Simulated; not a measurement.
# AgCl: a jump into a vacancy on the Ag sites

The task, for AgCl: find the energy that an atom of Ag needs to jump into a neighbouring vacancy.

Computed with an electronic-structure code (DFT PBEsol, scalar-relativistic, plane waves, PAW, unless a step's input says otherwise).

2 further runs of the same task are left out: 1 that didn't finish, 1 set aside as unsound or not needed.

**1. Starting point**

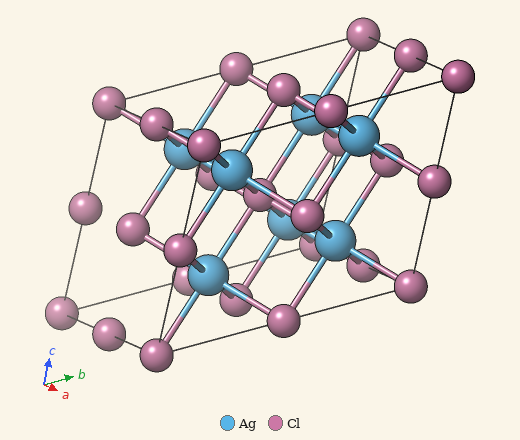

Start, viewed slightly off an axis; silver blue, chlorine pink. Atoms on the faces are drawn again on the opposite ones.

The input asks for a charge of -1 e on the cell.

Coordinates:

```
CELL_PARAMETERS angstrom
0.00000 5.44896 5.44896
5.44896 0.00000 5.44896
5.44896 5.44896 0.00000
ATOMIC_POSITIONS crystal
Ag 0.25000 0.25000 0.75000
Ag 0.25000 0.75000 0.25000
Ag 0.25000 0.75000 0.75000
Ag 0.75000 0.25000 0.25000
Ag 0.75000 0.25000 0.75000
Ag 0.75000 0.75000 0.25000
Ag 0.75000 0.75000 0.75000
Cl 0.00000 0.50000 0.50000
Cl 0.00000 0.50000 0.00000
Cl 0.00000 0.00000 0.50000
Cl 0.00000 0.00000 0.00000
Cl 0.50000 0.50000 0.50000
Cl 0.50000 0.50000 0.00000
Cl 0.50000 0.00000 0.50000
Cl 0.50000 0.00000 0.00000
```

It is built from the cell relaxed beforehand with the same method (20.22 Å³/atom).

**2. Setting up the jump**

The supercell lacks one Ag atom, at fractional position (0.250, 0.250, 0.250), and holds 15 atoms and a charge of -1 e on a uniform background. Atom 1 (Ag), 3.85 Å away, is to jump into the empty site. The cell is fixed.

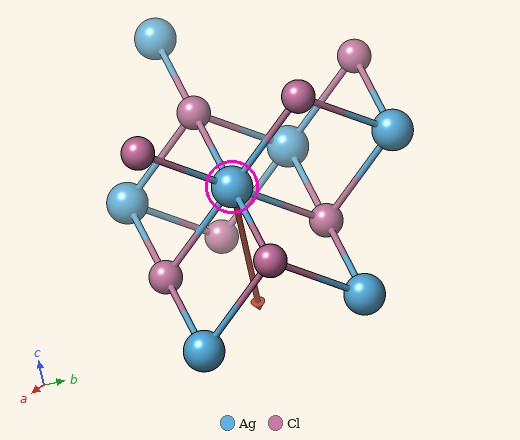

The start: atom 1 is ringed, and the arrow points to the vacancy. Each atom of the cell is drawn once, at one copy chosen for all pictures, so bonds across the cell's faces may be missing.

**3. Relaxing around the vacancy**

Contents of input.yaml:

```yaml
crystal:
  lattice:
    - [0.0, 5.4489627718, 5.4489627718]
    - [5.4489627718, 0.0, 5.4489627718]
    - [5.4489627718, 5.4489627718, 0.0]
  atoms:
    - { symbol: Ag, position: [0.25, 0.25, 0.75] }
    - { symbol: Ag, position: [0.25, 0.75, 0.25] }
    - { symbol: Ag, position: [0.25, 0.75, 0.75] }
    - { symbol: Ag, position: [0.75, 0.25, 0.25] }
    - { symbol: Ag, position: [0.75, 0.25, 0.75] }
    - { symbol: Ag, position: [0.75, 0.75, 0.25] }
    - { symbol: Ag, position: [0.75, 0.75, 0.75] }
    - { symbol: Cl, position: [0.0, 0.5, 0.5] }
    - { symbol: Cl, position: [0.0, 0.5, 0.0] }
    - { symbol: Cl, position: [0.0, 0.0, 0.5] }
    - { symbol: Cl, position: [0.0, 0.0, 0.0] }
    - { symbol: Cl, position: [0.5, 0.5, 0.5] }
    - { symbol: Cl, position: [0.5, 0.5, 0.0] }
    - { symbol: Cl, position: [0.5, 0.0, 0.5] }
    - { symbol: Cl, position: [0.5, 0.0, 0.0] }
total_charge: -1
basis:
  ecutwfc: 420
kpoints:
  mp_grid: { grid: [4, 4, 4] }
hamiltonian:
  xc: pbesol
scf:
  occupations: { method: gaussian, width: 0.05 }
output:
  forces: true
  stress: true
  eigenvalues: true
  write_density: true
  write_potential: true
  elf: true
  volumetric_format: npy
relax:
  adjacent_minimum: "off"
  f_tol: 0.02
  max_steps: 50
```

On the command line:

```
> dft run input.yaml --threads 4 --pin off --max-ram 9216MiB --backend cpu --events-out ev --progress --plain --runs-dir out
```

The log of the run, cut to the lines that bear on the results:

```text
Warning: output.stress: scf.convergence.dr2_threshold = 1e-7 eV (the SCF's general default) is looser than the 1.5e-9 eV advised for a printed stress (1e-10 eV for each atom of the cell: 15). What an SCF threshold leaves in a stress goes as its square root, and in the free energy as the [...]
Warning: RAYON_NUM_THREADS=4 ignored (pool sized by the plan → 4); use --threads N
[...]
Pseudopotentials: kind: paw
Pseudopotential: Ag, paw, valence charge 19, recommended cutoff 420 eV (normal), Ag.paw
Pseudopotential: Cl, paw, valence charge 7, recommended cutoff 420 eV (normal), Cl.paw
Functional definition: PBEsol
[...]
Crystal: 15 atoms, lattice volume = 323.572 Å³
Basis set: ecut = 420 eV, 6303 PW (Γ), exchange–correlation on 108×108×108 points (8 copies of the dense FFT grid, shifted against one another)
[...]
    - { symbol: Ag, position: [0.7499999999999999, 0.24999999999999997, 0.24999999999999994] }
    - { symbol: Ag, position: [0.75, 0.2499999999999999, 0.75] }
    - { symbol: Ag, position: [0.75, 0.75, 0.2499999999999999] }
    - { symbol: Ag, position: [0.75, 0.75, 0.75] }
    - { symbol: Cl, position: [-0.001788318629498603, 0.5017883186294986, 0.5017883186294986] }
    - { symbol: Cl, position: [-0.001788318629498603, 0.5017883186294986, -0.001788318629498603] }
    - { symbol: Cl, position: [-0.0017883186294985953, -0.0017883186294985953, 0.5017883186294986] }
    - { symbol: Cl, position: [8.48955932166035e-20, 2.1223898304150894e-20, -2.122389830415098e-20] }
    - { symbol: Cl, position: [0.49999999999999994, 0.49999999999999994, 0.49999999999999994] }
    - { symbol: Cl, position: [0.5017883186294986, 0.5017883186294986, -0.0017883186294986309] }
    - { symbol: Cl, position: [0.5017883186294986, -0.001788318629498603, 0.5017883186294986] }
    - { symbol: Cl, position: [0.5017883186294986, -0.001788318629498603, -0.001788318629498603] }
```

Run time: 23 s. Hardware: 4 threads of Arm Neoverse V1, shared host; peak memory 1.1 GiB.

The steps of the relaxation:

```csv
step,E - E(step 1) (eV/cell),largest force component (eV/Å)
1,0.0000,0.0768
2,-0.0036,0.0348
3,-0.0045,0.0009
```

Step 1 is the start.

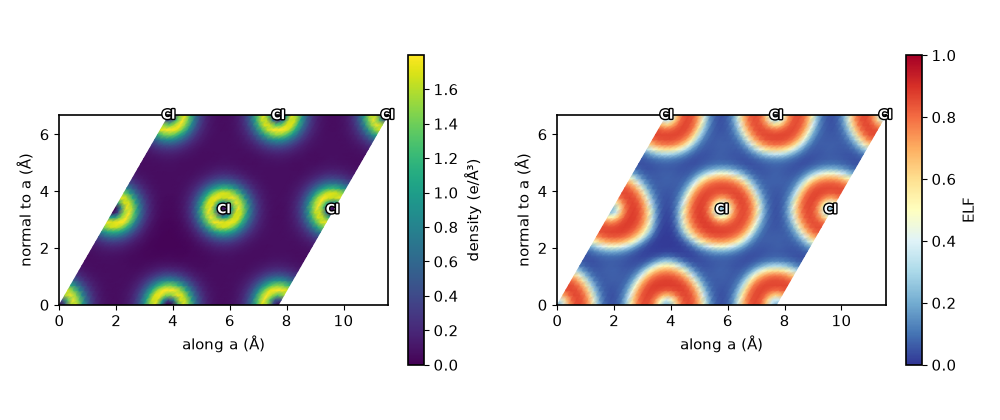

Density (left) and ELF (right) in a lattice plane of the grid's cell (edges 7.71 and 7.71 Å, at 0.000 of the third edge), which holds Cl. Only atoms in the plane are labelled. Both are smooth fields of the valence electrons: close to the nuclei they are not physical.

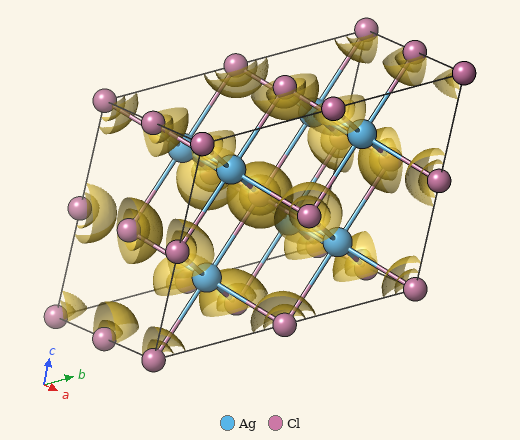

Surface of ELF = 0.83, drawn in one cell.

Outside the cores ELF peaks at 0.89 in the shell around Cl, 0.7 Å from Cl.

**4. The atom set half-way, relaxed in that symmetry**

Edit input.yaml of step 3 so:

```diff
@@ -6,3 +6,3 @@
   atoms:
-    - { symbol: Ag, position: [0.25, 0.25, 0.75] }
+    - { symbol: Ag, position: [0.25, 0.25, 0.5] }
     - { symbol: Ag, position: [0.25, 0.75, 0.25] }
@@ -41,2 +41,3 @@
   f_tol: 0.02
-  max_steps: 50
+  max_steps: 60
+  escape_saddle: false
```

On the command line:

```
> dft run input.yaml --threads 4 --pin off --max-ram 9216MiB --backend cpu --events-out ev --progress --plain --runs-dir out
```

The log of the run:

```text
Warning: output.stress: scf.convergence.dr2_threshold = 1e-7 eV (the SCF's general default) is looser than the 1.5e-9 eV advised for a printed stress (1e-10 eV for each atom of the cell: 15). What an SCF threshold leaves in a stress goes as its square root, and in the free energy as the threshold itself, and one threshold admits the most on a small cell: of the crystals measured, under no hybrid functional and no lock of the moments, on runs that ended without the residual-converged pass, on stresses that held no estimate of that error, the worst erred by over 100 MPa in a component at 1e-7 eV an atom and by under 5 at 1e-10. Every solve of this run answers to scf.convergence.dr2_threshold, and the tensor of one is reported: a single SCF on the reported geometry and on this run's grids (its basis.xc_grid and basis.ecutrho_ratio typed), with scf.convergence.dr2_threshold at 1.5e-9 eV or tighter, prints it and tightens no other solve. Else set scf.convergence.dr2_threshold to 1.5e-9 eV or tighter. The threshold is an SCF's pass mark: one that does not reach it within its budget of iterations ends unconverged, or closes short of it on a stop that the run arms, and scf.convergence.dr2_threshold's page says what that costs each kind of run
Warning: RAYON_NUM_THREADS=4 ignored (pool sized by the plan → 4); use --threads N
Engine: dft, aarch64-unknown-linux-gnu
[... 4 set-up lines as earlier in the session ...]
  exchange = pbesol_x
  correlation = pbesol_c
Crystal: 15 atoms, lattice volume = 323.572 Å³
Basis set: ecut = 420 eV, 6303 PW (Γ), exchange–correlation on 108×108×108 points (8 copies of the dense FFT grid, shifted against one another)
Bands: 114, of which v1, the nominal top of the filled ones, is band 95 counted from 1 (94 counted from 0)
Symmetry: 8 space group operations
Space group: Immm (ITA 71), of the structure as read, at distance tolerance 6.9e-5 Å
k-points: 18 of 64
Non-local potential: Ag, projectors of the file, l = 0: 3, l = 1: 2, l = 2: 2, l = 3: 1
Non-local potential: Cl, projectors of the file, l = 0: 2, l = 1: 2, l = 2: 2
PAW form: soft (Blöchl's): semilocal exchange-correlation on the pseudo side does not see the compensation charge
PAW frozen core: Ag, regenerated for the run's functional, and the local potential with it (the file was generated under x = pbe(κ = 0.804, μ = 0.2195149727645171), c = pbe(β = 0.06672455060314922))
PAW frozen core: Cl, regenerated for the run's functional, and the local potential with it (the file was generated under x = pbe(κ = 0.804, μ = 0.2195149727645171), c = pbe(β = 0.06672455060314922))
PAW one-centre angular grid: Ag, 590 points (default); XC on 64 Gauss nodes
PAW one-centre angular grid: Cl, 110 points (default); XC on 64 Gauss nodes
Initial density: superposition of atomic densities (neutral atoms scaled as one to the charged cell's electrons: chi_scale 0, normalization atom), corrected by the library's trained network
Initial wavefunctions: pseudopotential atomic-orbital guess
Functional: x = pbesol(κ = 0.804, μ = 0.12345679012345678), c = pbesol(β = 0.046)
SCF iter   1: F=—  HF=-61137.917568 eV  |F-HF|=—  |Δ(HF+E_count)|=         —  Δρ=2.98e-2  dr2=2.89e0  ethr=1.77e-3  ⟨swp⟩=6.0  Hψ=7924  notcnv=0  defer=22
preconditioner: auto → Resta (q_TF=auto, 2.497 Å⁻¹)  ε∞=6.7  [insulator: Δε(μ)=0.813 eV  Ē_g=10.045 eV  σ=0.050 eV  W_gap=1.00  n_scr=64 (ndim 8)  ℏωp=23.9 eV  f_vac=0.079  D(μ)=0.00/eV (n_scr^D=0)  ε∞_Penn≈6.7]
SCF iter   2: F=—  HF=-61137.065863 eV  |F-HF|=—  |Δ(HF+E_count)|=   8.52e-1  Δρ=4.49e-3  dr2=8.81e-2  ethr=1.52e-3  ⟨swp⟩=2.2  Hψ=3539  notcnv=0  defer=226
SCF iter   3: F=—  HF=-61137.055593 eV  |F-HF|=—  |Δ(HF+E_count)|=   1.03e-2  Δρ=2.47e-3  dr2=2.78e-2  ethr=4.63e-5  ⟨swp⟩=2.7  Hψ=3482  notcnv=0  defer=226
SCF iter   4: F=—  HF=-61137.055888 eV  |F-HF|=—  |Δ(HF+E_count)|=   2.95e-4  Δρ=7.00e-4  dr2=2.18e-3  ethr=1.46e-5  ⟨swp⟩=2.1  Hψ=3518  notcnv=0  defer=226
SCF iter   5: F=—  HF=-61137.056182 eV  |F-HF|=—  |Δ(HF+E_count)|=   2.94e-4  Δρ=3.72e-4  dr2=6.13e-4  ethr=1.15e-6  ⟨swp⟩=2.0  Hψ=3754  notcnv=0  defer=226
SCF iter   6: F=—  HF=-61137.056293 eV  |F-HF|=—  |Δ(HF+E_count)|=   1.11e-4  Δρ=1.55e-4  dr2=9.76e-5  ethr=3.23e-7  ⟨swp⟩=2.0  Hψ=3530  notcnv=0  defer=226
SCF iter   7: F=-61137.056340 eV  HF=-61137.056336 eV  |F-HF|=4.03e-6  |Δ(HF+E_count)|=   4.23e-5  Δρ=3.00e-5  dr2=6.55e-6  ethr=5.26e-9  ⟨swp⟩=13.8  Hψ=18100  notcnv=0
SCF 1 converged in 7 iterations: F = -61137.056340 eV  dr2 = 6.55e-6
relax step   1: F+E_penalty+E_count = -61137.05633958 eV  Δ(F+E_penalty+E_count) = +0.000e0 eV  max|allowed force component| = 6.931e0 eV/Å  Δτ_max = 0.0000 Å  (7 SCF iters, dr2 threshold 1.00e-5 eV, accepted)
[... from here on, the SCF cycles and remarks between the steps are left out ...]
relax step   2: F+E_penalty+E_count = -61139.37520845 eV  Δ(F+E_penalty+E_count) = -2.319e0 eV  max|allowed force component| = 1.923e0 eV/Å  Δτ_max = 0.1950 Å  (5 SCF iters, dr2 threshold 1.00e-4 eV, accepted)
relax step   3: F+E_penalty+E_count = -61139.87579545 eV  Δ(F+E_penalty+E_count) = -5.006e-1 eV  max|allowed force component| = 7.160e-1 eV/Å  Δτ_max = 0.1178 Å  (5 SCF iters, dr2 threshold 1.00e-4 eV, accepted)
relax step   4: F+E_penalty+E_count = -61140.00572737 eV  Δ(F+E_penalty+E_count) = -1.299e-1 eV  max|allowed force component| = 2.142e-1 eV/Å  Δτ_max = 0.1329 Å  (5 SCF iters, dr2 threshold 3.95e-5 eV, accepted)
relax step   5: F+E_penalty+E_count = -61140.03322435 eV  Δ(F+E_penalty+E_count) = -2.750e-2 eV  max|allowed force component| = 8.033e-2 eV/Å  Δτ_max = 0.0623 Å  (6 SCF iters, dr2 threshold 4.11e-6 eV, accepted)
relax step   6: F+E_penalty+E_count = -61140.04009416 eV  Δ(F+E_penalty+E_count) = -6.870e-3 eV  max|allowed force component| = 5.292e-2 eV/Å  Δτ_max = 0.0526 Å  (6 SCF iters, dr2 threshold 5.78e-7 eV, accepted)
relax step   7: F+E_penalty+E_count = -61140.04285336 eV  Δ(F+E_penalty+E_count) = -2.759e-3 eV  max|allowed force component| = 4.617e-3 eV/Å  Δτ_max = 0.0319 Å  (6 SCF iters, accepted)
SCF converged after 6 iterations
Free energy (F): -61140.042853 eV
Harris-Foulkes:  -61140.042853 eV  (|F-HF|=6.23e-9)
Internal energy: -61140.042853 eV  (E = F + TS)
E sigma→0 (E₀):  -61140.042853 eV
Fermi energy:    8.261811 eV
--- Per-component energies (eV) ---
  E_band       = -2615.281203
  E_kinetic    = 4996.977701
  E_local      = -24236.220582  (includes V_loc(G=0)·N_el)
  E_nonlocal   = 839.209649
  E_hartree    = 10641.618721
  E_xc         = -2128.340196
  E_vxc        = -2604.457470  (∫ρ·V_xc dr)
  E_paw        = -32000.986524  (= ΣΔE_a)
  E_vpaw       = -2894.035768  (= ΣTr[D̂ρ^β])
  E_aug_tail   = 0.002832  (compensation charges beyond the density's cutoff)
  E_ewald      = -19255.191085
  E_core_change = 2.886630  (= ΣΔE_core)
  E_smearing   = -0.000000  (= −TS)
  E_closure    = -0.000000  (closes the sum)
  E_deformation_potential = -13.750623  (in the stress; not in F)
  Σ components = -61140.042853   (vs F -61140.042853, Δ=0.00e0)
--- Forces (eV/Å), atoms counted from 1 ---
  atom   1  Ag     0.00000000     0.00000000    -0.00000000
  atom   2  Ag     0.00053176    -0.00053176    -0.00217513
  atom   3  Ag    -0.00053176     0.00053176     0.00217513
  atom   4  Ag    -0.00053176     0.00053176    -0.00217513
  atom   5  Ag     0.00053176    -0.00053176     0.00217513
  atom   6  Ag    -0.00136107    -0.00136107     0.00000000
  atom   7  Ag     0.00136107     0.00136107     0.00000000
  atom   8  Cl    -0.00170905     0.00170905     0.00000000
  atom   9  Cl    -0.00461750     0.00461750     0.00000000
  atom  10  Cl    -0.00091354    -0.00091354    -0.00030180
  atom  11  Cl     0.00091354     0.00091354    -0.00030180
  atom  12  Cl     0.00091354     0.00091354     0.00030180
  atom  13  Cl    -0.00091354    -0.00091354     0.00030180
  atom  14  Cl     0.00170905    -0.00170905     0.00000000
  atom  15  Cl     0.00461750    -0.00461750     0.00000000
  max |Σ_I F_I| component: 5.20e-18 eV/Å
--- Stress (GPa, compression-positive) ---
        0.720366      -0.740767      -0.000000
       -0.740767       0.720366       0.000000
       -0.000000       0.000000      -0.381016
  P = ⅓ Tr σ = 0.3532 GPa (3.532 kbar)
--- Band table (eV; the first three rows and the last of 18) ---
  k-point 0: bands = ["-82.7787", "-82.2210", "-82.2210", "-82.2209", "-82.2209", "-82.0688", "-82.0677", "-46.4353", "-46.2732", "-46.2616", "-45.7848", "-45.7846", "-45.7812", "-45.7810", "-45.7764", "-45.7763", "-45.7762", "-45.7760", "-45.7760", "-45.7758", "-45.7745", "-45.7741", "-45.6597", "-45.6385", "-45.6199", "-45.6183", "-45.6160", "-45.6141", "-7.8764", "-7.3037", "-7.2980", "-7.0704", "-7.0449", "-7.0118", "-6.8782", "-6.8028", "1.3594", "2.0257", "2.0674", "2.5787", "2.8420", "2.9715", "3.0634", "3.0935", "3.2265", "3.2413", "3.3007", "3.3494", "3.7113", "3.8027", "3.8146", "3.9060", "3.9090", "4.2762", "4.3414", "4.3837", "4.4410", "4.6753", "4.7556", "4.8242", "4.9259", "4.9424", "4.9887", "5.0097", "5.0153", "5.0344", "5.0610", "5.2023", "5.2270", "5.2672", "5.2689", "5.2952", "5.4022", "5.4076", "5.4107", "5.5324", "5.5337", "5.6117", "5.6562", "5.6688", "5.6903", "5.7043", "5.7112", "5.7429", "5.7536", "6.0698", "6.4172", "7.1791", "7.1970", "7.2382", "7.2482", "7.6135", "7.6165", "7.6187", "7.7286", "8.7950", "9.8278", "10.4928", "11.2947", "11.3373", "11.5771", "12.0926", "12.3536", "13.8350", "14.1265", "14.2903", "14.6704", "14.9283", "14.9794", "15.2072", "15.3664", "15.5264", "15.8160", "15.8352"]
[... 3 lines left out ...]
--- Relaxed structure (7 steps of the walk, 7 accepted, 0 SCFs on fresh bases) ---
  F+E_penalty+E_count = -61140.04285336 eV   max|allowed force component| = 4.617e-3 eV/Å
  atoms:
    - { symbol: Ag, position: [0.24999999999999997, 0.24999999999999997, 0.5] }
    - { symbol: Ag, position: [0.23531031609438469, 0.7762552337953944, 0.24421722505511034] }
    - { symbol: Ag, position: [0.2646896839056154, 0.7237447662046055, 0.7557827749448893] }
    - { symbol: Ag, position: [0.7762552337953944, 0.23531031609438469, 0.24421722505511034] }
    - { symbol: Ag, position: [0.7237447662046055, 0.2646896839056154, 0.7557827749448893] }
    - { symbol: Ag, position: [0.75, 0.75, 0.19983174222782585] }
    - { symbol: Ag, position: [0.75, 0.75, 0.8001682577721743] }
    - { symbol: Cl, position: [-0.05022443541144242, 0.5502244354114424, 0.5000000000000001] }
    - { symbol: Cl, position: [0.024091031166232707, 0.4759089688337672, 2.7755575615628914e-17] }
    - { symbol: Cl, position: [4.5996580309958776e-5, 4.5996580309958776e-5, 0.5156676917652697] }
    - { symbol: Cl, position: [4.599658030996051e-5, 4.599658030995704e-5, -0.015759684925889535] }
    - { symbol: Cl, position: [0.4999540034196901, 0.4999540034196901, 0.4843323082347303] }
    - { symbol: Cl, position: [0.4999540034196901, 0.4999540034196901, 0.015759684925889528] }
    - { symbol: Cl, position: [0.5502244354114425, -0.05022443541144253, 0.5] }
    - { symbol: Cl, position: [0.4759089688337672, 0.024091031166232707, 2.7755575615628914e-17] }
```

It took 1.8 min on 4 threads of Arm Neoverse V1, shared host; peak memory 1.3 GiB.

The steps of the relaxation:

| step | E - E(step 1) (eV/cell) | largest force component (eV/Å) |
| --- | --- | --- |
| 1 | 0.0000 | 6.9307 |
| 2 | -2.3189 | 1.9228 |
| 3 | -2.8195 | 0.7160 |
| 4 | -2.9494 | 0.2142 |
| 5 | -2.9769 | 0.0803 |
| 6 | -2.9838 | 0.0529 |
| 7 | -2.9865 | 0.0046 |

Step 1 is the start.

The maps below are laid out on this run's own conventional cell (a, b, c = 7.706, 7.706, 10.898 Å).

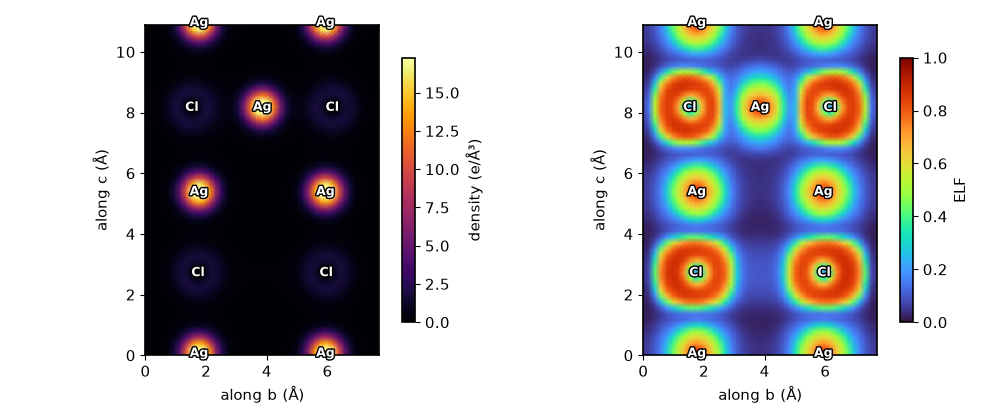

Density (left) and ELF (right) in a lattice plane of the grid's cell (edges 7.71 and 10.90 Å, at 0.250 of the third edge), which holds Ag and Cl. Only atoms in the plane are labelled; the density scale stops at 17.29 e/Å³. Both are smooth fields of the valence electrons: close to the nuclei they are not physical.

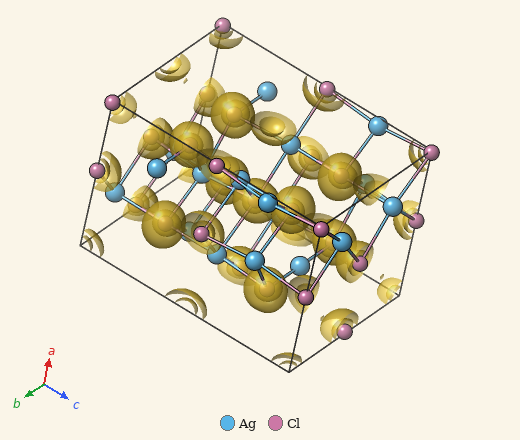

Surface of ELF = 0.83, drawn in one cell.

The highest ELF values outside the cores: 0.89 in the shell around Cl, 0.8 Å from Cl.

(Part 1 of 2 ends here.)
